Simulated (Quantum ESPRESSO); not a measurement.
# MgTe (P6_3mc): phonons against volume, part 2 of 9

Which modes of MgTe drive its thermal expansion?

Quantum ESPRESSO 7.5; DFT PBE, scalar-relativistic, plane waves, SSSP efficiency pseudopotentials.

So far. Step 2 (A first coarse run): The start is under 2.3 GPa at this level and looks like an insulator or semiconductor on this mesh.

### Step 3. Finding the static equilibrium

Phonons are second derivatives about a minimum, so cell and atoms are relaxed first, inside the symmetry of the start.

relax.in reads:

```
&CONTROL
  calculation   = 'vc-relax'
  prefix        = 'x'
  outdir        = './tmp'
  pseudo_dir    = './pseudo'
  tprnfor       = .true.
  tstress       = .true.
  forc_conv_thr = 2.0d-05
  etot_conv_thr = 1.0d-07
  nstep         = 40
/
&SYSTEM
  ibrav       = 0
  nat         = 4
  ntyp        = 2
  ecutwfc     = 60.0
  ecutrho     = 480.0
  occupations = 'fixed'
  nbnd        = 10
/
&ELECTRONS
  conv_thr         = 1.0d-11
  mixing_beta      = 0.7
  electron_maxstep = 100
/
&IONS
/
&CELL
  press_conv_thr = 0.1
/
ATOMIC_SPECIES
 Mg     24.3050  Mg.upf
 Te    127.6000  Te.upf
CELL_PARAMETERS angstrom
     4.520000000    0.000000000    0.000000000
    -2.260000000    3.914434825    0.000000000
     0.000000000    0.000000000    7.330000000
ATOMIC_POSITIONS crystal
 Mg     0.333333333   0.666666667   0.000000000
 Mg     0.666666667   0.333333333   0.500000000
 Te     0.333333333   0.666666667   0.385000000
 Te     0.666666667   0.333333333   0.885000000
K_POINTS automatic
 6 6 4 0 0 0
```

Command:

```console
$ OMP_NUM_THREADS=1 mpirun -n 8 pw.x -nk 8 -in relax.in > relax.out
```

The program printed:

```text
[banner, memory and clock lines left out]
Program PWSCF v.7.5

     file Mg.upf: wavefunction(s)  3S renormalized
     Message from routine setup:
     using ibrav=0 with symmetry is DISCOURAGED, use correct ibrav instead

     G-vector sticks info

     bravais-lattice index     =            0
     lattice parameter (alat)  =       8.5416  a.u.
     unit-cell volume          =     875.2015 (a.u.)^3
     number of atoms/cell      =            4
     number of atomic types    =            2
     number of electrons       =        16.00
     number of Kohn-Sham states=           10
     kinetic-energy cutoff     =      60.0000  Ry
     charge density cutoff     =     480.0000  Ry
     scf convergence threshold =      1.0E-11
     mixing beta               =       0.7000
     number of iterations used =            8  plain     mixing
     energy convergence thresh.=      1.0E-07
     force convergence thresh. =      2.0E-05
     press convergence thresh. =      1.0E-01
     Exchange-correlation= SLA  PW   PBE  PBE
                           (   1   4   3   4   0   0   0)
     nstep                     =           40

     celldm(1)=   8.541562  celldm(2)=   0.000000  celldm(3)=   0.000000
     celldm(4)=   0.000000  celldm(5)=   0.000000  celldm(6)=   0.000000

     crystal axes: (cart. coord. in units of alat)
               a(1) = (   1.000000   0.000000   0.000000 )
               a(2) = (  -0.500000   0.866025   0.000000 )
               a(3) = (   0.000000   0.000000   1.621681 )

     reciprocal axes: (cart. coord. in units 2 pi/alat)
               b(1) = (  1.000000  0.577350 -0.000000 )
               b(2) = (  0.000000  1.154701  0.000000 )
               b(3) = (  0.000000 -0.000000  0.616644 )

     PseudoPot. # 1 for Mg read from file:
     ./pseudo/Mg.upf
     Pseudo is Projector augmented-wave + core cor, Zval =  2.0
     Shape of augmentation charge: PSQ
     Using radial grid of 1129 points,  4 beta functions with:
                l(1) =   0
                l(2) =   0
                l(3) =   1
                l(4) =   1
     Q(r) pseudized with 0 coefficients

     PseudoPot. # 2 for Te read from file:
     ./pseudo/Te.upf
     Pseudo is Ultrasoft + core correction, Zval =  6.0
     Using radial grid of  891 points,  5 beta functions with:
                l(1) =   0
                l(2) =   0
                l(3) =   1
                l(4) =   1
                l(5) =   2
     Q(r) pseudized with  6 coefficients,  rinner =    1.800   1.800   1.800
                                                       1.800   1.800

     atomic species   valence    mass     pseudopotential
     Mg                2.00    24.30500     Mg( 1.00)
     Te                6.00   127.60000     Te( 1.00)

     12 Sym. Ops. (no inversion) found ( 6 have fractional translation)

   Cartesian axes

     site n.     atom                  positions (alat units)
         1        Mg     tau(   1) = (  -0.0000000   0.5773503   0.0000000  )
         2        Mg     tau(   2) = (   0.5000000   0.2886751   0.8108407  )
         3        Te     tau(   3) = (  -0.0000000   0.5773503   0.6243473  )
         4        Te     tau(   4) = (   0.5000000   0.2886751   1.4351881  )

     number of k points=    21
                       cart. coord. in units 2pi/alat
        k(    1) = (   0.0000000   0.0000000   0.0000000), wk =   0.0138889
        k(    2) = (   0.0000000   0.0000000   0.1541610), wk =   0.0277778
        k(    3) = (   0.0000000   0.0000000  -0.3083220), wk =   0.0138889
        k(    4) = (   0.0000000   0.1924501   0.0000000), wk =   0.0833333
        k(    5) = (   0.0000000   0.1924501   0.1541610), wk =   0.1666667
        k(    6) = (   0.0000000   0.1924501  -0.3083220), wk =   0.0833333
        k(    7) = (   0.0000000   0.3849002   0.0000000), wk =   0.0833333
        k(    8) = (   0.0000000   0.3849002   0.1541610), wk =   0.1666667
        k(    9) = (   0.0000000   0.3849002  -0.3083220), wk =   0.0833333
        k(   10) = (   0.0000000  -0.5773503   0.0000000), wk =   0.0416667
        k(   11) = (   0.0000000  -0.5773503   0.1541610), wk =   0.0833333
        k(   12) = (   0.0000000  -0.5773503  -0.3083220), wk =   0.0416667
        k(   13) = (   0.1666667   0.2886751   0.0000000), wk =   0.0833333
        k(   14) = (   0.1666667   0.2886751   0.1541610), wk =   0.1666667
        k(   15) = (   0.1666667   0.2886751  -0.3083220), wk =   0.0833333
        k(   16) = (   0.1666667   0.4811252   0.0000000), wk =   0.1666667
[...]
Dense  grid:   155503 G-vectors     FFT dimensions: (  60,  60, 100)

     Smooth grid:    54909 G-vectors     FFT dimensions: (  45,  45,  72)

     Initial potential from superposition of free atoms

     starting charge      15.9977, renormalised to      16.0000
     Starting wfcs are   16 randomized atomic wfcs
     Checking if some PAW data can be deallocated...

     per-process dynamical memory:    94.5 Mb

     Self-consistent Calculation

     iteration #  1     ecut=    60.00 Ry     beta= 0.70
     Davidson diagonalization with overlap
     ethr =  1.00E-02,  avg # of iterations =  2.7

     Threshold (ethr) on eigenvalues was too large:
     Diagonalizing with lowered threshold

     Davidson diagonalization with overlap
     ethr =  7.01E-04,  avg # of iterations =  1.7

     total energy              =    -120.46016479 Ry
     estimated scf accuracy    <       0.10609721 Ry

     iteration #  2     ecut=    60.00 Ry     beta= 0.70
     Davidson diagonalization with overlap
     ethr =  6.63E-04,  avg # of iterations =  2.0

     total energy              =    -120.48514539 Ry
     estimated scf accuracy    <       0.00998374 Ry

     iteration #  3     ecut=    60.00 Ry     beta= 0.70
     Davidson diagonalization with overlap
     ethr =  6.24E-05,  avg # of iterations =  4.8

     total energy              =    -120.48649341 Ry
     estimated scf accuracy    <       0.00062381 Ry

     iteration #  4     ecut=    60.00 Ry     beta= 0.70
     Davidson diagonalization with overlap
     ethr =  3.90E-06,  avg # of iterations =  6.8

     total energy              =    -120.48679948 Ry
     estimated scf accuracy    <       0.00018056 Ry

     iteration #  5     ecut=    60.00 Ry     beta= 0.70
     Davidson diagonalization with overlap
     ethr =  1.13E-06,  avg # of iterations =  5.0

     total energy              =    -120.48689019 Ry
     estimated scf accuracy    <       0.00001716 Ry

     iteration #  6     ecut=    60.00 Ry     beta= 0.70
     Davidson diagonalization with overlap
     ethr =  1.07E-07,  avg # of iterations =  4.0

[...]
l(1) =   0
                l(2) =   0
                l(3) =   1
                l(4) =   1
     Q(r) pseudized with 0 coefficients

     PseudoPot. # 2 for Te read from file:
     ./pseudo/Te.upf
     Pseudo is Ultrasoft + core correction, Zval =  6.0
     Using radial grid of  891 points,  5 beta functions with:
                l(1) =   0
                l(2) =   0
                l(3) =   1
                l(4) =   1
                l(5) =   2
     Q(r) pseudized with  6 coefficients,  rinner =    1.800   1.800   1.800
[...]
atomic species   valence    mass     pseudopotential
     Mg                2.00    24.30500     Mg( 1.00)
     Te                6.00   127.60000     Te( 1.00)

     12 Sym. Ops. (no inversion) found ( 6 have fractional translation)

   Cartesian axes

     site n.     atom                  positions (alat units)
         1        Mg     tau(   1) = (  -0.0000000   0.5882650   0.0070987  )
         2        Mg     tau(   2) = (   0.5094525   0.2941325   0.8361299  )
         3        Te     tau(   3) = (  -0.0000000   0.5882650   0.6312553  )
         4        Te     tau(   4) = (   0.5094525   0.2941325   1.4602865  )

     number of k points=    21
                       cart. coord. in units 2pi/alat
[...]
k(   14) = (   0.1635743   0.2833190   0.1507784), wk =   0.1666667
        k(   15) = (   0.1635743   0.2833190  -0.3015568), wk =   0.0833333
        k(   16) = (   0.1635743   0.4721984   0.0000000), wk =   0.1666667
        k(   17) = (   0.1635743   0.4721984   0.1507784), wk =   0.3333333
        k(   18) = (   0.1635743   0.4721984  -0.3015568), wk =   0.1666667
        k(   19) = (   0.3271486   0.5666380   0.0000000), wk =   0.0277778
        k(   20) = (   0.3271486   0.5666380   0.1507784), wk =   0.0555556
        k(   21) = (   0.3271486   0.5666380  -0.3015568), wk =   0.0277778

     Dense  grid:   164973 G-vectors     FFT dimensions: (  64,  64, 100)

     Smooth grid:    58233 G-vectors     FFT dimensions: (  45,  45,  72)

     Initial potential from superposition of free atoms

     starting charge      15.9977, renormalised to      16.0000
     Starting wfcs are   16 randomized atomic wfcs
     Checking if some PAW data can be deallocated...

     per-process dynamical memory:   101.7 Mb

     Self-consistent Calculation

[...]
total energy              =    -120.49196631 Ry
[...]
iteration #  9     ecut=    60.00 Ry     beta= 0.70
     Davidson diagonalization with overlap
     ethr =  2.80E-09,  avg # of iterations =  1.0

     total energy              =    -120.49196628 Ry
     estimated scf accuracy    <       0.00000019 Ry

     iteration # 10     ecut=    60.00 Ry     beta= 0.70
     Davidson diagonalization with overlap
     ethr =  1.17E-09,  avg # of iterations =  1.2

     total energy              =    -120.49196625 Ry
     estimated scf accuracy    <       0.00000006 Ry

     iteration # 11     ecut=    60.00 Ry     beta= 0.70
     Davidson diagonalization with overlap
     ethr =  3.92E-10,  avg # of iterations =  3.2

     total energy              =    -120.49196628 Ry
     estimated scf accuracy    <          4.3E-10 Ry

     iteration # 12     ecut=    60.00 Ry     beta= 0.70
     Davidson diagonalization with overlap
     ethr =  2.69E-12,  avg # of iterations = 11.5

     total energy              =    -120.49196628 Ry
     estimated scf accuracy    <          1.4E-09 Ry

     iteration # 13     ecut=    60.00 Ry     beta= 0.70
     Davidson diagonalization with overlap
     ethr =  2.69E-12,  avg # of iterations =  2.0

     total energy              =    -120.49196628 Ry
     estimated scf accuracy    <          6.9E-12 Ry

     iteration # 14     ecut=    60.00 Ry     beta= 0.70
     Davidson diagonalization with overlap
     ethr =  1.00E-13,  avg # of iterations =  5.2

     total energy              =    -120.49196628 Ry
     estimated scf accuracy    <          8.4E-11 Ry

     iteration # 15     ecut=    60.00 Ry     beta= 0.70
     Davidson diagonalization with overlap
     ethr =  1.00E-13,  avg # of iterations =  2.2

     total energy              =    -120.49196628 Ry
     estimated scf accuracy    <          6.3E-13 Ry

     iteration # 16     ecut=    60.00 Ry     beta= 0.70
     Davidson diagonalization with overlap
     ethr =  1.00E-13,  avg # of iterations =  1.0

     End of self-consistent calculation

[...]
k =-0.0000-0.0000 0.1508 (  7313 PWs)   bands (ev):

[...]
k = 0.0000 0.0000-0.3016 (  7234 PWs)   bands (ev):

[...]
k = 0.0000 0.1889-0.3016 (  7282 PWs)   bands (ev):

[...]
k = 0.0000 0.3778 0.0000 (  7292 PWs)   bands (ev):

[...]
k = 0.0000 0.3778 0.1508 (  7290 PWs)   bands (ev):

[...]
k = 0.0000 0.3778-0.3016 (  7276 PWs)   bands (ev):

[...]
k =-0.0000-0.5666-0.0000 (  7268 PWs)   bands (ev):

[...]
k =-0.0000-0.5666 0.1508 (  7302 PWs)   bands (ev):

[...]
k =-0.0000-0.5666-0.3016 (  7276 PWs)   bands (ev):

[...]
k = 0.1636 0.2833 0.0000 (  7275 PWs)   bands (ev):

[...]
k = 0.1636 0.2833 0.1508 (  7290 PWs)   bands (ev):

    -7.6687  -7.3760  -0.5781   0.0390   0.5579   1.0272   1.5055   1.7344
     5.9911   6.5153

          k = 0.1636 0.2833-0.3016 (  7296 PWs)   bands (ev):

    -7.5276  -7.5276  -0.3435  -0.3435   1.1146   1.1146   1.3633   1.3633
     6.2540   6.2540

          k = 0.1636 0.4722 0.0000 (  7286 PWs)   bands (ev):

    -7.4760  -7.2636  -0.6626  -0.3232   0.2214   0.5428   1.2213   1.2764
     6.0565   6.3171

          k = 0.1636 0.4722 0.1508 (  7298 PWs)   bands (ev):

    -7.4447  -7.2944  -0.7950  -0.5391   0.4492   0.7966   1.0948   1.4915
     5.7841   6.4183

          k = 0.1636 0.4722-0.3016 (  7296 PWs)   bands (ev):

    -7.3693  -7.3693  -0.7972  -0.7972   0.7369   0.7369   1.4270   1.4270
     5.8123   5.8123

          k = 0.3271 0.5666 0.0000 (  7293 PWs)   bands (ev):

    -7.3187  -7.3187  -0.3903  -0.3903  -0.1462   0.7633   0.7633   0.8065
     5.6685   7.6874

          k = 0.3271 0.5666 0.1508 (  7272 PWs)   bands (ev):

    -7.3166  -7.3166  -0.6092  -0.6092  -0.0375   0.6234   1.1574   1.1574
     6.1336   6.6392

          k = 0.3271 0.5666-0.3016 (  7302 PWs)   bands (ev):

    -7.3144  -7.3144  -0.7634  -0.7634   0.2584   0.2584   1.5187   1.5187
     5.9585   5.9585

     highest occupied, lowest unoccupied level (ev):     2.1230    4.5025

!    total energy              =    -120.49196628 Ry
     estimated scf accuracy    <          6.2E-14 Ry

     The total energy is the sum of the following terms:
     one-electron contribution =       2.54665838 Ry
     hartree contribution      =       4.63866763 Ry
     xc contribution           =     -32.17673709 Ry
     ewald contribution        =     -32.93422676 Ry
     one-center paw contrib.   =     -62.56632844 Ry

     convergence has been achieved in  16 iterations

     Forces acting on atoms (cartesian axes, Ry/au):

     atom    1 type  1   force =     0.00000000    0.00000000   -0.00000123
     atom    2 type  1   force =     0.00000000    0.00000000   -0.00000123
     atom    3 type  2   force =    -0.00000000    0.00000000    0.00000123
     atom    4 type  2   force =    -0.00000000   -0.00000000    0.00000123

     Total force =     0.000002     Total SCF correction =     0.000000

     Computing stress (Cartesian axis) and pressure

          total   stress  (Ry/bohr**3)                   (kbar)     P=        0.00
   0.00000002  -0.00000000  -0.00000000            0.00       -0.00       -0.00
  -0.00000000   0.00000002  -0.00000000           -0.00        0.00       -0.00
  -0.00000000  -0.00000000   0.00000005           -0.00       -0.00        0.01

     XML data file, charge density, pseudopotentials, collected wavefunctions
```

The job ended after 95 s (8 MPI ranks of Arm Neoverse V2, shared host).

Relaxation path:

| step | energy less that of the first step (eV) | largest force (eV/Å) | volume (Å³) |
| --- | --- | --- | --- |
| 1 | 0.0000 | 0.2368 | 129.69 |
| 2 | -0.0258 | 0.1800 | 131.25 |
| 3 | -0.0469 | 0.1216 | 133.03 |
| 4 | -0.0647 | 0.0410 | 135.80 |
| 5 | -0.0676 | 0.0025 | 137.42 |
| 6 | -0.0678 | 0.0024 | 137.61 |
| 7 | -0.0680 | 0.0061 | 137.78 |
| 8 | -0.0683 | 0.0136 | 137.93 |
| 9 | -0.0685 | 0.0232 | 138.00 |
| 10 | -0.0686 | 0.0245 | 137.93 |
| 11 | -0.0688 | 0.0191 | 137.74 |
| 12 | -0.0689 | 0.0094 | 137.63 |
| 13 | -0.0689 | 0.0016 | 137.63 |
| 14 | -0.0689 | 0.0000 | 137.65 |
| 15 | -0.0689 | 0.0000 | 137.66 |
| 16 | -0.0690 | 0.0000 | 137.66 |

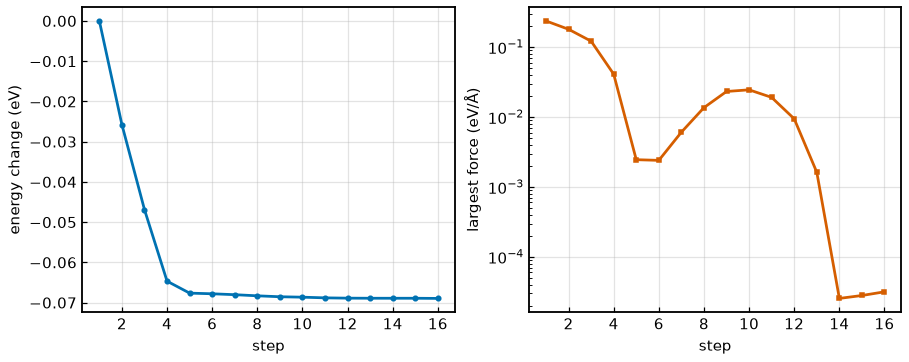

Energy and largest force along the relaxation.

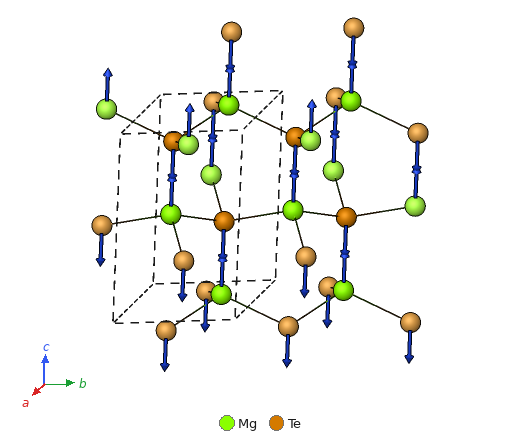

Displacements in the relaxation, exaggerated, measured against the changing cell; the longest in the cell stands for 0.03 Å. 1×2×1 cells are drawn. Some periodic images of atoms are drawn too.

| conventional cell, symmetrised | before | after | change |
| --- | --- | --- | --- |
| a (Å) | 4.520 | 4.605 | +1.9 % |
| b (Å) | 4.520 | 4.605 | +1.9 % |
| c (Å) | 7.330 | 7.494 | +2.2 % |
| volume (Å³/atom) | 32.42 | 34.42 | +6.1 % |

The atoms that moved most (Å, as changes of fractional coordinates times the final cell):

| atom | dx | dy | dz | length |
| --- | --- | --- | --- | --- |
| Te4 | 0.000 | 0.000 | -0.032 | 0.032 |
| Mg2 | 0.000 | 0.000 | 0.032 | 0.032 |
| Mg1 | 0.000 | 0.000 | 0.032 | 0.032 |
| Te3 | 0.000 | 0.000 | -0.032 | 0.032 |

Numbers from this step:

```yaml
volume_per_atom: 34.42 Å³
pressure: 3.33e-4 GPa
gap_on_the_k_mesh: 2.380 eV
```

After the last step pw.x solved the final cell once more on a basis chosen for it, which moves the energy without moving the atoms.

[end of part 2 of 9]

[Logs are printed without paths, hosts, clocks, repeated set-up lines and the standing remarks that a program may print on its own settings, such as how far it seeks lower states.]

[Hosts, paths, dates, database ids (printed as entryN), source tags and the programs' standing remarks are cut or masked in the printed files.]

[A step with changed settings may run another functional than the one named; its input shows which.]

[Of the runs on displaced cells, only some may be shown.]
